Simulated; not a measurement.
# GaN (F-43m): the gap up the ladder of methods

Wanted: a ladder of band gaps for GaN (F-43m), cheapest first.

Program: an electronic-structure code. Level of theory: density functionals, hybrids and G0W0, plane waves, PAW. Results are calculated unless marked as measured.

**What was measured.**

- Gap 3.23 eV: absorption onset (direct gap at Gamma) of unexcited film, from imaginary part of dielectric function; spectroscopic ellipsometry (steady-state reference of time-resolved measurement); 300 K; film on 3C-SiC/Si(001) (“Femtosecond pump-probe absorption edge spectroscopy of cubic GaN”, 2022, arxiv:2206.02223).

In doubt: masses and optical values from hybrid runs of this build are listed as unsure (step 7), which bears on the screening that GW takes from such a start.

## 1. The structure

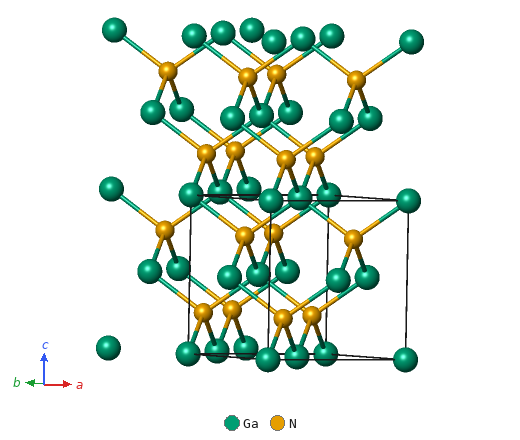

The starting structure, seen slightly off an axis (gallium teal, nitrogen orange). 1×2×2 cells are drawn. This picture shows the conventional cell, with its axes. Bonds to atoms that aren't drawn are left out. Some periodic images of atoms are drawn too.

As a file:

```cif
data_structure
_symmetry_space_group_name_H-M 'F-43m'
_symmetry_Int_Tables_number 216
_cell_length_a 4.5070
_cell_length_b 4.5070
_cell_length_c 4.5070
_cell_angle_alpha 90.000
_cell_angle_beta 90.000
_cell_angle_gamma 90.000
_cell_volume 91.55
loop_
_atom_site_label
_atom_site_type_symbol
_atom_site_symmetry_multiplicity
_atom_site_Wyckoff_symbol
_atom_site_fract_x
_atom_site_fract_y
_atom_site_fract_z
_atom_site_occupancy
Ga1 Ga 4 a 0.00000 0.00000 0.00000 1
N1 N 4 c 0.25000 0.25000 0.25000 1
```

The cell and positions are those that the Materials Project relaxed with its own functionals (PBE, PBE+U or r2SCAN), kept fixed. This is not the form that GaN usually takes at ambient conditions.

## 2. PBE on the 8×8×8 mesh

The cheap functional maps the bands first; the places of the edges decide which points the dearer methods must see.

This step: DFT, PBE, plane waves, PAW; PAW set soft_1.

The input, input.yaml:

```yaml
crystal:
  lattice:
    - [0.0, 2.2535006075, 2.2535006075]
    - [2.2535006075, 0.0, 2.2535006075]
    - [2.2535006075, 2.2535006075, 0.0]
  atoms:
    - { symbol: Ga, position: [0.0, 0.0, 0.0] }
    - { symbol: "N", position: [0.75, 0.75, 0.75] }
kpoints:
  mp_grid: { grid: [8, 8, 8] }
  band_path:
    path:
      - [[0.0, 0.0, 0.0], [-0.5, -0.5, 0.0], [-0.375, -0.375, 0.25]]
      - [[-0.375, 0.0, 0.375], [0.0, 0.0, 0.0], [0.0, 0.0, 0.5], [-0.5, -0.25, 0.25], [-0.5, -0.5, 0.0]]
    npoints: 10
hamiltonian:
  xc: pbe
  pseudopotentials: { kind: paw, paw: { folder: soft_1 } }
scf:
  occupations: { method: fermi_dirac, width: 0.02 }
  n_extra_bands: 4
output:
  eigenvalues: true
  write_density: true
  write_potential: true
  elf: true
  volumetric_format: npy
```

Command:

```
$ dft run input.yaml --threads 3 --pin off --max-ram 92160MiB --backend cuda --events-out ev --progress --plain --runs-dir out --devices 1 --max-vram 13GiB
```

Numbers of over 12 decimals in the logs are rounded to 6 here.

Output:

```text
scf.n_extra_bands = 4 over 9 filled bands (N_el = 18.0): the run solves 13 bands
GPUs: using 1 of 1 available (devices: 1).
Engine: dft, x86_64-unknown-linux-gnu
Pseudopotentials: kind: paw
Pseudopotential: Ga, paw, valence charge 13, recommended cutoff 420 eV (normal), soft_1/Ga.paw
Pseudopotential: N, paw, valence charge 5, recommended cutoff 420 eV (normal), soft_1/N.paw
Functional definition: PBE
  parameter kappa = 0.804
  parameter beta = 0.066725
  exchange = pbe_x(kappa = kappa, mu = beta*pi^2/3)
  correlation = pbe_c(beta = beta)
device memory: the entry about to start is reckoned to put 0.6 GiB on a device that reports 60.9 GiB free (of which the cap on the GPU budget leaves the run 13.0 GiB)
GPU FFT provider: cuFFT
GPU libraries: cuBLAS 13.8.2, cuFFT 12.4.0, cuSOLVER 12.3.4
Crystal: 2 atoms, lattice volume = 22.888 Å³
Basis set: ecut = 420 eV, 459 PW (Γ)
Bands: 13, of which v1, the nominal top of the filled ones, is band 9 counted from 1 (8 counted from 0)
Symmetry: 24 space group operations
Space group: F-43m (ITA 216), of the structure as read, at distance tolerance 2.8e-5 Å
k-points: 29 of 512 (time reversal used)
Non-local potential: Ga, projectors of the file, l = 0: 2, l = 1: 2, l = 2: 3, l = 3: 1
Non-local potential: N, projectors of the file, l = 0: 2, l = 1: 2, l = 2: 1
PAW form: soft (Blöchl's): semilocal exchange-correlation on the pseudo side does not see the compensation charge
PAW one-centre angular grid: Ga, 590 points (default); XC on 64 Gauss nodes
PAW one-centre angular grid: N, 110 points (default); XC on 64 Gauss nodes
Initial density: superposition of atomic densities (chi_scale 0.1, normalization cell, long waves kept (reshape's long-wave potential 0.00 eV rms))
Initial wavefunctions: pseudopotential atomic-orbital guess
GPU buffer pool allocated for 13824 grid points (all kernels)
GPU transforms: local potential and band sums: pruned to the plane-wave sphere, on 24×24×24
Functional: x = pbe(κ = 0.804, μ = 0.219515), c = pbe(β = 0.066725)
SCF iter   1: F=—  HF=-4168.581743 eV  |F-HF|=—  |Δ(HF+E_count)|=         —  Δρ=1.12e-1  dr2=2.52e0  ethr=3.10e-3  ⟨swp⟩=4.2  Hψ=1938  notcnv=0
preconditioner: auto → none  [insulator: Δε(μ)=2.563 eV  Ē_g=19.107 eV  σ=0.020 eV  W_gap=1.00  n_scr=8 (ndim 8)  ℏωp=32.9 eV  f_vac=0.000  D(μ)=0.00/eV (n_scr^D=0)  ε∞_Penn≈4.0]
SCF iter   2: F=—  HF=-4167.982270 eV  |F-HF|=—  |Δ(HF+E_count)|=   5.99e-1  Δρ=4.32e-2  dr2=3.62e-1  ethr=3.10e-3  ⟨swp⟩=2.7  Hψ=932  notcnv=0
SCF iter   3: F=—  HF=-4167.909575 eV  |F-HF|=—  |Δ(HF+E_count)|=   7.27e-2  Δρ=1.18e-2  dr2=1.30e-2  ethr=2.01e-3  ⟨swp⟩=2.7  Hψ=689  notcnv=0
SCF iter   4: F=—  HF=-4167.902695 eV  |F-HF|=—  |Δ(HF+E_count)|=   6.88e-3  Δρ=2.12e-3  dr2=5.06e-4  ethr=7.22e-5  ⟨swp⟩=2.0  Hψ=980  notcnv=0
SCF iter   5: F=—  HF=-4167.902573 eV  |F-HF|=—  |Δ(HF+E_count)|=   1.22e-4  Δρ=3.53e-4  dr2=1.23e-5  ethr=2.81e-6  ⟨swp⟩=2.0  Hψ=747  notcnv=0
SCF iter   6: F=—  HF=-4167.902617 eV  |F-HF|=—  |Δ(HF+E_count)|=   4.45e-5  Δρ=2.36e-5  dr2=7.44e-8  ethr=5.56e-10  ⟨swp⟩=2.8  Hψ=1992  notcnv=0
SCF iter   7: F=-4167.902617 eV  HF=-4167.902617 eV  |F-HF|=3.91e-10  |Δ(HF+E_count)|=   1.11e-7  Δρ=1.77e-6  dr2=5.52e-10  ethr=4.13e-10  ⟨swp⟩=1.0  Hψ=1129  notcnv=0
SCF 1 converged in 7 iterations: F = -4167.902617 eV  dr2 = 5.52e-10
[...]
device memory: the entry about to start is reckoned to put 0.7 GiB on a device that reports 60.9 GiB free (of which the cap on the GPU budget leaves the run 13.0 GiB)
NSCF: frozen V_eff on 62 k-points, pencils in batches of 32, up to order 60
SCF converged after 7 iterations
Free energy (F): -4167.902617 eV
Harris-Foulkes:  -4167.902617 eV  (|F-HF|=3.91e-10)
Internal energy: -4167.902617 eV  (E = F + TS)
E sigma→0 (E₀):  -4167.902617 eV
Fermi energy:    10.508980 eV
--- Per-component energies (eV) ---
  E_band       = -5.810289
  E_kinetic    = 240.840316
  E_local      = -1414.428906  (includes V_loc(G=0)·N_el)
  E_nonlocal   = -54.741312
  E_hartree    = 894.722284
  E_xc         = -122.351692
  E_vxc        = -130.981933  (∫ρ·V_xc dr)
  E_paw        = -2124.509167  (= ΣΔE_a)
  E_vpaw       = -435.943534  (= ΣTr[D̂ρ^β])
  E_aug_tail   = 0.000814  (compensation charges beyond the density's cutoff)
  E_ewald      = -1587.434954
  E_smearing   = -0.000000  (= −TS)
  E_closure    = 0.000000  (closes the sum)
  Σ components = -4167.902617   (vs F -4167.902617, Δ=0.00e0)
--- Band table (eV; the first three rows and the last of 29) ---
  k-point 0: bands = [... 5 lower, -3.5295, 9.6387, 9.6387, 9.6387, 11.3572, 19.9568, 19.9568, 19.9568]
  k-point 1: bands = [... 5 lower, -3.5311, 8.1112, 9.4772, 9.4772, 12.5079, 19.2461, 20.1936, 20.1936]
  k-point 2: bands = [... 5 lower, -3.4738, 5.7841, 9.1188, 9.1188, 13.6982, 18.4235, 20.4109, 20.4109]
  k-point 28: bands = [... 5 lower, -1.5532, 3.9466, 5.9490, 6.0042, 15.8595, 18.0263, 19.9071, 20.7509]
```

Run time: 6.3 s. Hardware: 1 × NVIDIA H100 80GB HBM3 (shared by 6 runs) with 3 threads of AMD EPYC 7R13 (Zen 3), shared host; peak memory 0.88 GiB.

The column dr2 measures how far the density is from self-consistency, as an energy; F and HF (Harris–Foulkes) agree once it is small.

Numbers from this step:

| Item | Value |
| --- | --- |
| filled bands | 9 |
| gap | 1.718 eV |
| valence top at | Γ |
| conduction bottom at | Γ |
| least direct gap | 1.718 eV |

The gap is direct, at Γ.

## 3. PBE+SOC on the 8×8×8 mesh

The many-body steps leave out spin-orbit coupling, so its effect is taken from a two-component run, with twice the bands.

This step: DFT, PBE with spin-orbit coupling, plane waves, PAW; PAW set soft_1.

The input, input.yaml:

```yaml
crystal:
  lattice:
    - [0.0, 2.2535006075, 2.2535006075]
    - [2.2535006075, 0.0, 2.2535006075]
    - [2.2535006075, 2.2535006075, 0.0]
  atoms:
    - { symbol: Ga, position: [0.0, 0.0, 0.0] }
    - { symbol: "N", position: [0.75, 0.75, 0.75] }
kpoints:
  mp_grid: { grid: [8, 8, 8] }
  band_path:
    path:
      - [0.0, 0.0, 0.0]
      - [-0.5, -0.5, 0.0]
      - [-0.375, -0.375, 0.25]
      - [-0.375, 0.0, 0.375]
      - [0.0, 0.0, 0.5]
      - [-0.5, -0.25, 0.25]
    npoints: 1
hamiltonian:
  xc: pbe
  pseudopotentials: { kind: paw_fr, paw: { folder: soft_1 } }
scf:
  occupations: { method: fixed }
  n_extra_bands: 8
magnetization:
  noncollinear: true
  spin_orbit: true
output:
  eigenvalues: true
```

Output:

```text
[...]
GPUs: using 1 of 1 available (devices: 1).
[...]
non-collinear run that drives no moment, with spin-orbit: no starting moment large enough to seed its density (crystal.atoms[].spin), no starting occupations that ask for one, no magnetisation constraint and no magnetic field, so the semilocal B_xc is pinned to zero
[...]
GPU FFT provider: cuFFT
GPU libraries: cuBLAS 13.8.2, cuFFT 12.4.0, cuSOLVER 12.3.4
Crystal: 2 atoms, lattice volume = 22.888 Å³
Basis set: ecut = 420 eV, 459 PW (Γ)
Bands: 26, of which v1, the nominal top of the filled ones, is band 18 counted from 1 (17 counted from 0)
Symmetry: 24 space group operations + 24 with time reversal
[...]
k-points: 29 of 512 (time reversal used)
Projection manifold: j_resolved (fully-relativistic pseudo-atomic orbitals)
[...]
GPU buffer pool allocated for 13824 grid points (all kernels)
[...]
SCF 1 converged in 7 iterations: F = -4167.982906 eV  dr2 = 2.38e-9
[...]
NSCF: frozen V_eff on 6 k-points
SCF converged after 7 iterations
Magnetization: |M| = 0.0000 μB,  M = (+0.0000, +0.0000, +0.0000) μB
Absolute magnetization: 0.0000 μB (∫|m|)
  site 0: m = (+0.0000, +0.0000, +0.0000) μB, |m| = 0.0000 μB  (R = 0.81 Å)
  site 1: m = (+0.0000, +0.0000, +0.0000) μB, |m| = 0.0000 μB  (R = 0.81 Å)
Free energy (F): -4167.982906 eV
[...]
Internal energy: -4167.982906 eV  (E = F + TS)
E sigma→0 (E₀):  -4167.982906 eV
Fermi energy:    9.642126 eV
[...]
--- Band table (eV; the first three rows and the last of 29) ---
  k-point 0: bands = [... 14 lower, 9.6421, 9.6421, 9.6421, 9.6421, 11.3569, 11.3569, 19.7374, 19.7374, ... 4 higher]
  k-point 1: bands = [... 14 lower, 9.4709, 9.4709, 9.4782, 9.4863, 12.5073, 12.5073, 19.2261, 19.2261, ... 4 higher]
  k-point 2: bands = [... 14 lower, 9.1089, 9.1089, 9.1216, 9.1326, 13.6973, 13.6973, 18.4193, 18.4193, ... 4 higher]
  k-point 28: bands = [... 14 lower, 5.9277, 5.9427, 5.9973, 6.0346, 15.8551, 15.8631, 18.0207, 18.0310, ... 4 higher]
```

Wall time 14 s (1 × NVIDIA H100 80GB HBM3 (shared by 6 runs) with 3 threads); peak memory 0.89 GiB; 19 s of CPU time.

This step gave:

```yaml
gap: 1.715 eV
valence_top_at: Γ
conduction_bottom_at: Γ
least_direct_gap: 1.715 eV
```

The gap is that of PBE.

## 4. HSE06 on the 6×6×6 mesh

HSE06 mixes in a quarter of exact exchange at short range. Exchange couples all pairs of k points, which makes a full band path dear, so levels are read on the mesh and at chosen points.

This step: DFT, HSE06, plane waves, PAW; PAW set soft_1.

input.yaml, the sections that differ from step 3:

```yaml
kpoints:
  mp_grid: { grid: [6, 6, 6] }
  band_path:
    path:
      - [0.0, 0.0, 0.0]
      - [-0.5, -0.5, 0.0]
      - [-0.375, -0.375, 0.25]
      - [-0.375, 0.0, 0.375]
      - [0.0, 0.0, 0.5]
      - [-0.5, -0.25, 0.25]
    npoints: 1
hamiltonian:
  xc: hse06
  pseudopotentials: { kind: paw, paw: { folder: soft_1 } }
scf:
  occupations: { method: fixed }
  n_extra_bands: 4
# crystal, output: as in step 3
# magnetization: removed
```

Output:

```text
[...]
GPUs: using 1 of 1 available (devices: 1).
[...]
davidson cushion auto → on  (no smearing: the cushion is to keep the highest requested band from converging to the state above it; pin scf.eigensolver.cushion to override)
[...]
GPU FFT provider: cuFFT
GPU libraries: cuBLAS 13.8.2, cuFFT 12.4.0, cuSOLVER 12.3.4
Crystal: 2 atoms, lattice volume = 22.888 Å³
Basis set: ecut = 420 eV, 459 PW (Γ)
[...]
E sigma→0 (E₀):  -4168.387756 eV
Fermi energy:    8.808106 eV
[...]
--- Band table (eV; the first three rows and the last of 16) ---
  k-point 0: bands = [... 5 lower, -6.5545, 8.8081, 8.8081, 8.8081, 11.7694, 20.7347, 20.7347, 20.7347]
  k-point 1: bands = [... 5 lower, -6.5561, 6.4191, 8.5172, 8.5172, 13.4319, 19.6794, 21.1251, 21.1251]
  k-point 2: bands = [... 5 lower, -5.7328, 3.0468, 8.0007, 8.0007, 14.6998, 19.0997, 21.0368, 21.0368]
  k-point 15: bands = [... 5 lower, -4.0886, 2.6051, 5.0989, 5.1710, 15.3267, 18.4554, 21.7826, 21.9189]
[key lines of the parts left out:]
Free energy (F): -4168.387756 eV
```

It took 26 s on 1 × NVIDIA H100 80GB HBM3 (shared by 6 runs) with 3 threads; peak memory 1.1 GiB.

This step gave:

```
gap                  : 2.961 eV
valence top at       : Γ
conduction bottom at : Γ
least direct gap     : 2.961 eV
```

The gap stands +1.24 eV against PBE.

## 5. HSE06+SOC on the 6×6×6 mesh

This step: DFT, HSE06 with spin-orbit coupling, plane waves, PAW; PAW set soft_1.

input.yaml: that of step 4 with these lines changed.

```diff
@@ -21,6 +21,9 @@
   xc: hse06
-  pseudopotentials: { kind: paw, paw: { folder: soft_1 } }
+  pseudopotentials: { kind: paw_fr, paw: { folder: soft_1 } }
 scf:
   occupations: { method: fixed }
-  n_extra_bands: 4
+  n_extra_bands: 8
+magnetization:
+  noncollinear: true
+  spin_orbit: true
 output:
```

Output:

```text
[...]
GPUs: using 1 of 1 available (devices: 1).
[...]
GPU FFT provider: cuFFT
GPU libraries: cuBLAS 13.8.2, cuFFT 12.4.0, cuSOLVER 12.3.4
Crystal: 2 atoms, lattice volume = 22.888 Å³
Basis set: ecut = 420 eV, 459 PW (Γ)
Bands: 26, of which v1, the nominal top of the filled ones, is band 18 counted from 1 (17 counted from 0)
Symmetry: 24 space group operations + 24 with time reversal
[...]
--- Band table (eV; the first three rows and the last of 16) ---
  k-point 0: bands = [... 14 lower, 8.8152, 8.8152, 8.8152, 8.8152, 11.7691, 11.7691, 20.5212, 20.5212, ... 4 higher]
  k-point 1: bands = [... 14 lower, 8.5074, 8.5074, 8.5223, 8.5317, 13.4314, 13.4314, 19.6702, 19.6702, ... 4 higher]
  k-point 2: bands = [... 14 lower, 7.9861, 7.9861, 8.0103, 8.0193, 14.6991, 14.6991, 19.0982, 19.0982, ... 4 higher]
  k-point 15: bands = [... 14 lower, 5.0830, 5.0956, 5.1589, 5.2003, 15.3188, 15.3344, 18.4533, 18.4573, ... 4 higher]
[key lines of the parts left out:]
Magnetization: |M| = 0.0000 μB,  M = (+0.0000, +0.0000, +0.0000) μB
Free energy (F): -4167.781524 eV
Fermi energy:    8.815171 eV
```

Run time: 38 s. Hardware: 1 × NVIDIA H100 80GB HBM3 (shared by 6 runs) with 3 threads; peak memory 1.5 GiB; 63 s of CPU time.

Numbers from this step:

| Item | Value |
| --- | --- |
| gap | 2.954 eV |
| valence top at | Γ |
| conduction bottom at | Γ |
| least direct gap | 2.954 eV |

The gap stands −0.01 eV against HSE06.

## 6. G0W0@PBE, 10×10×10 mesh, 384 empty bands, screening to 380 eV, hard PAW files

G0W0 replaces the xc potential by the self-energy, built once from these orbitals. Only a window of levels is corrected, while the sums run over the empty bands that the input names. This step takes hard PAW files.

This step: G0W0 on PBE, plane waves, PAW.

The input, input.yaml:

```yaml
crystal:
  lattice:
    - [0.0, 2.2535006075, 2.2535006075]
    - [2.2535006075, 0.0, 2.2535006075]
    - [2.2535006075, 2.2535006075, 0.0]
  atoms:
    - { symbol: Ga, position: [0.0, 0.0, 0.0] }
    - { symbol: "N", position: [0.75, 0.75, 0.75] }
kpoints:
  mp_grid: { grid: [10, 10, 10] }
hamiltonian:
  xc: pbe
  pseudopotentials: { kind: paw, source: dft }
scf:
  occupations: { method: fixed }
gw:
  n_empty_bands: 384
  ecut_chi: 380
  qp_bands: [v2, c2]
  qp_kpoints: band_edges
  screening: { model: contour_deformation }
```

Output:

```text
GPUs: using 1 of 1 available (devices: 1).
[...]
GPU FFT provider: cuFFT
GPU libraries: cuBLAS 13.8.2, cuFFT 12.4.0, cuSOLVER 12.3.4
Crystal: 2 atoms, lattice volume = 22.888 Å³
Basis set: ecut = 1020 eV, 1687 PW (Γ)
Bands: 17, of which v1, the nominal top of the filled ones, is band 13 counted from 1 (12 counted from 0)
Symmetry: 24 space group operations
[...]
k-points: 47 of 1000 (time reversal used)
[...]
1    15     20.8652    -8.0000    -5.4956   -13.9997  0.7968    21.3731    21.3692  root
[...]
46    12      7.4626   -21.5868     3.6785   -16.7404  0.7443     6.2564     6.2947  root
    46    13      7.4924   -19.6434     3.2944   -15.2413  0.7475     6.3498     6.3848  root
    46    14     16.8784    -9.6528    -4.5663   -14.4742  0.7960    17.1344    17.1336  root
    46    15     19.2526   -11.3063    -5.9889   -18.0088  0.7672    19.9749    19.9662  root
[key lines of the parts left out:]
SCF converged after 7 iterations
Free energy (F): -8798.883441 eV
Fermi energy:    11.048649 eV
```

Wall time 7.9 min (1 × NVIDIA H100 80GB HBM3 (shared by 6 runs) with 3 threads); peak memory 3.7 GiB; 15 min of CPU time.

Numbers from this step:

```yaml
bands_summed: 397
rpa_eps_infinity_on_this_mesh_eigenvalues: 5.743, 5.743, 5.743
plane_waves_in_the_screening_matrix: 387
g0w0_gap_on_the_mesh: 2.913 eV
k_of_the_valence_top: 0, 0, 0
k_of_the_conduction_bottom: 0, 0, 0
starting_gap_on_the_mesh: 1.734 eV
least_direct_g0w0_gap_on_the_computed_points: 2.913 eV
```

The gap on the mesh goes from 1.73 eV to 2.91 eV, a correction of +1.18 eV. Between the two edge states, bare exchange in place of the xc potential would open the gap by 7.59 eV, and correlation takes back 6.41 eV.

## 7. G0W0@HSE06, 10×10×10 mesh, 205 empty bands, screening to 250 eV, hard PAW files

One-shot GW remembers its start. Another functional's orbitals and levels show by how much. Bands and cutoff are not those of the step before, so part of the change comes from them.

This step: G0W0 on HSE06, plane waves, PAW.

input.yaml: that of step 6 with these lines changed.

```diff
@@ -11,3 +11,3 @@
 hamiltonian:
-  xc: pbe
+  xc: hse06
   pseudopotentials: { kind: paw, source: dft }
@@ -16,4 +16,4 @@
 gw:
-  n_empty_bands: 384
-  ecut_chi: 380
+  n_empty_bands: 205
+  ecut_chi: 250
   qp_bands: [v2, c2]
```

Output:

```text
GPUs: using 1 of 1 available (devices: 1).
[...]
GPU FFT provider: cuFFT
GPU libraries: cuBLAS 13.8.2, cuFFT 12.4.0, cuSOLVER 12.3.4
Crystal: 2 atoms, lattice volume = 22.888 Å³
Basis set: ecut = 1020 eV, 1687 PW (Γ)
Bands: 17, of which v1, the nominal top of the filled ones, is band 13 counted from 1 (12 counted from 0)
Symmetry: 24 space group operations
[...]
k-points: 47 of 1000 (time reversal used)
[...]
1    14     14.0287   -11.4501    -3.7754   -15.3944  0.8272    14.1977    14.1975  root
     1    15     21.6470    -7.7362    -5.0795   -13.0056  0.8272    21.8373    21.8369  root
[...]
46    12      6.3253   -21.3350     3.2625   -17.6289  0.7819     5.8792     5.8817  root
    46    13      6.4499   -19.7671     2.9562   -16.3592  0.7855     5.9956     5.9982  root
    46    14     17.3078    -9.0559    -4.2775   -13.4749  0.8264    17.4494    17.4492  root
    46    15     20.2635   -10.7504    -5.4139   -16.4666  0.8042    20.5668    20.5659  root
[key lines of the parts left out:]
Free energy (F): -8799.387373 eV
Fermi energy:    10.219756 eV
```

Run time: 8.6 min. Hardware: 1 × NVIDIA H100 80GB HBM3 (shared by 6 runs) with 3 threads; peak memory 11 GiB.

Numbers from this step:

- bands summed: 218
- RPA ε∞ on this mesh (eigenvalues): 4.480, 4.480, 4.480
- plane waves in the screening matrix: 181
- G0W0 gap on the mesh: 3.485 eV
- k of the valence top: 0, 0, 0
- k of the conduction bottom: 0, 0, 0
- starting gap on the mesh: 2.976 eV
- least direct G0W0 gap on the computed points: 3.485 eV

Against the run with 10×10×10 mesh, 384 empty bands, screening to 380 eV, hard PAW files on PBE, the gap moves by +0.57 eV, while the start moved by +1.24 eV.

[end of part 1 of 2]

[Paths, hosts, dates, memory and timing lines, banners, echoed tables and standing remarks are left out of the program output.]

[Logs are printed without paths, hosts, clocks, repeated set-up lines and the standing remarks that a program may print on its own settings, such as how far it seeks lower states.]

[Runs of the session that timed out or met a known fault of the program may be left out.]

[Cells called generated may have been cut or substituted from an entry of the Crystallography Open Database or the Materials Project.]

[Hosts, paths, dates, database ids (printed as entryN), source tags and the programs' standing remarks are cut or masked in the printed files.]
